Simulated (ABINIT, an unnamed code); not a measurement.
SrGaSiH (P3m1), treated twice.

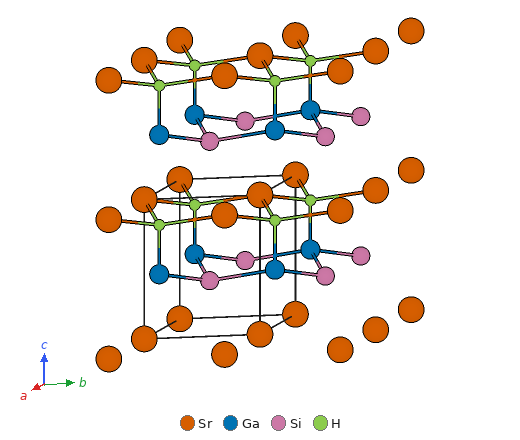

The structure (strontium orange, gallium blue, silicon pink, hydrogen green). Bonds to atoms that aren't drawn are left out. 2×2×2 cells are drawn. Some periodic images of atoms are drawn too.

It takes space group P3m1 (No. 156, trigonal). Conventional cell: a = 4.188 Å, b = 4.188 Å, c = 5.003 Å, α = 90.00°, β = 90.00°, γ = 120.00°. Nearest to Sr lie 3 H at 2.47 Å and 3 Si at 3.28 Å and 3 Ga at 3.31 Å. Nearest to Ga lie 1 H at 1.77 Å and 3 Si at 2.47 Å. Nearest to Si lie 3 Ga at 2.47 Å and 3 Sr at 3.28 Å and 3 H at 3.33 Å. Nearest to H lie 1 Ga at 1.77 Å and 3 Sr at 2.47 Å. Farther neighbours are not listed.

```
Sr Ga Si H
1.0
     4.18810    0.00000    0.00000
    -2.09405    3.62700    0.00000
     0.00000    0.00000    5.00250
Sr Ga Si H
1 1 1 1
Direct
  0.00000 0.00000 0.00000
  0.66667 0.33333 0.54940
  0.33333 0.66667 0.44440
  0.66667 0.33333 0.90310
```

The cell and positions come from the Crystallography Open Database and are kept as given unless a step says otherwise.

The first (ABINIT, G0W0 on LDA, norm-conserving files, 3×3×2 mesh, 68 bands, screening to 114.3 eV, Godby-Needs plasmon pole) moved the gap on the mesh from 0.67 eV to 1.30 eV.

What gap does the second give (ABINIT, G0W0 on LDA, norm-conserving files, 3×3×2 mesh, 68 bands, screening to 114.3 eV, Engel-Farid plasmon pole)?

1.28 eV, that is −0.01 eV from the first. These two treatments agree here; that need not hold for other pole counts or grids.

In the G0W0 run levels were corrected at 3 k points alone, so a gap called «on the mesh» is the least over those, and an edge elsewhere would be missed.

A denser mesh or path gives a starting gap of 0.32 eV: the GW mesh misses a band edge, so its gaps are not the fundamental one.

Measured cost of this study's runs, whether or not they are used above (ABINIT, LDA, SrGaSiH, 4 atoms, cutoff 45 Ha), all on 4 MPI ranks of Arm Neoverse V1, shared host:

| run | k-mesh | bands | screening cutoff | frequencies | runs | wall time |
| --- | --- | --- | --- | --- | --- | --- |
| SCF | 6×6×4 | – | – | – | 1 | 55 s |
| states at fixed density | 3×3×2 | 155 | – | – | 1 | 87 s |
| screening | 3×3×2 | 68 | 4.2 Ha | plasmon pole | 1 | 17 s |
| G0W0 self-energy | 3×3×2 | 68 | 4.2 Ha | plasmon pole | 2 | 6.8 to 9.4 s each |

Each time is that of one step. Some steps read the files of earlier runs, which need not all be listed here.

[Paths, hosts, dates, memory and timing lines, banners, echoed tables and standing remarks are left out of the program output.]

[Logs are printed without paths, hosts, clocks, repeated set-up lines and the standing remarks that a program may print on its own settings, such as how far it seeks lower states.]

[Runs of the session that timed out or met a known fault of the program may be left out.]

[Hosts, paths, dates, database ids (printed as entryN), source tags and the programs' standing remarks are cut or masked in the printed files.]

[G0W0 gaps are taken among the corrected bands and points alone; a level outside them can change the order at an edge.]

[Where the unnamed code stands beside ABINIT at settings called matched, ABINIT's density can come from a denser mesh and the files from another edition; pairs whose starting gaps differed by over 0.03 eV were left out, so agreement reads better than it is.]
